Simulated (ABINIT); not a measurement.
# The band structure of Rb₃Sb

Rb₃Sb, cubic, space group Fm3̄m (No. 225), a = 8.863 Å. The plot shows bands taken from an LDA calculation by ABINIT (a plane-wave cutoff of 980 eV). Dots are the computed points. Zero is the top of the valence band.

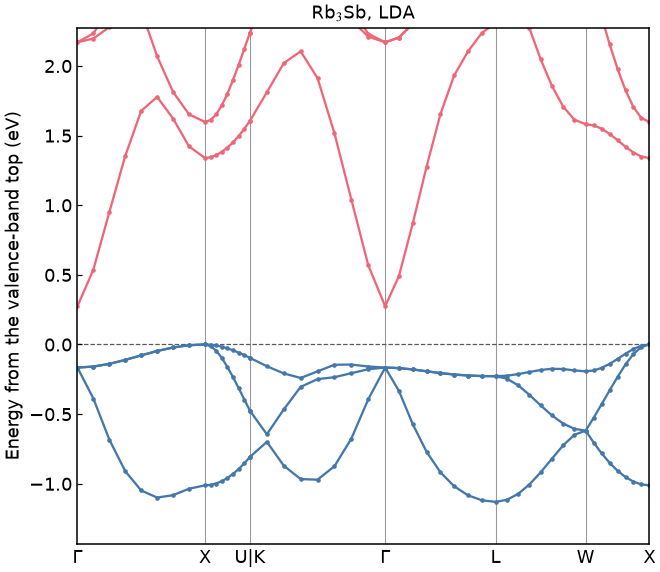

On the lines shown, the highest filled state is at X, the lowest empty one at Γ. The gap between them is 0.27 eV and indirect; the smallest vertical gap is 0.44 eV, at Γ. The uppermost set of filled bands, three in number, spans 1.1 eV on these lines. Spin–orbit coupling is left out; with Sb in the crystal it would split and shift some of these bands, gaps included. Whether Rb₃Sb takes this structure at room conditions isn't tested here.

| point | highest filled (eV) | lowest empty (eV) | difference (eV) |
| --- | --- | --- | --- |
| Γ | −0.17 | 0.27 | 0.44 |
| X | 0.00 | 1.34 | 1.34 |
| U | −0.10 | 1.61 | 1.70 |
| K | −0.10 | 1.61 | 1.70 |
| L | −0.23 | 2.31 | 2.54 |
| W | −0.19 | 1.58 | 1.77 |

Some of these levels lie outside the frame of the plot.

Wall times in the study that this comes from, which may hold more runs than are used here (ABINIT, LDA, Rb3Sb, 4 atoms, cutoff 36 Ha), all on 4 MPI ranks of Arm Neoverse V1, shared host:

| run | k-mesh | wall time |
| --- | --- | --- |
| SCF | 4×4×4 | 32 s |
| bands | – | 1.8 min |

Each time is that of one step. Some steps read the files of earlier runs, which need not all be listed here.
